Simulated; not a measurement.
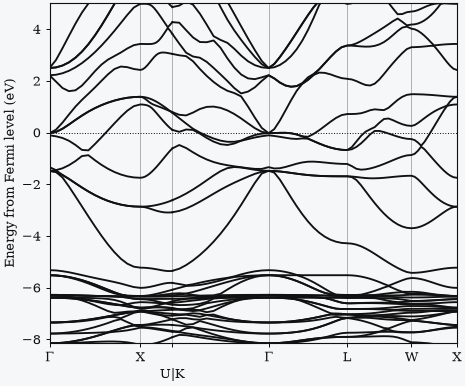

Band structure. Energies are counted from the Fermi level.

Which system does the plot belong to?
A. Hg₄SbH, space group F-43m, 6 atoms in the cell; PBE
B. C, space group P4_2/mmc (No. 131), 8 atoms in the cell; PBE
C. NaF, space group P6_3/mmc (No. 194), 4 atoms in the cell; PBE
D. K₂H, space group P3m1, 3 atoms in the cell; r2SCAN

A. A metal: bands cross the Fermi level along this path. At X the nearest levels lie 1.75 eV below and 1.09 eV above the Fermi level. A face-centred cubic lattice: the path Γ–X–U|K–Γ–L–W–X runs through the special points of its Brillouin zone.

DFT PBE, scalar-relativistic, plane waves, PAW, no spin polarisation, 8×8×8 k mesh, 420 eV cutoff, Gaussian smearing of 0.1 eV.

The structure is an invented one, so it need not be a known or stable phase. Spin-orbit coupling is left out, which matters for Hg.

Wall times: r2SCAN single point (3 atoms), 66 s; PBE single point (3 runs, 4 to 8 atoms), 23 s to 4.8 min each. They ran on one thread of various Arm Neoverse and Intel Xeon processors. This isn't a like-for-like benchmark. The hosts were shared with other jobs. The program was a development build.
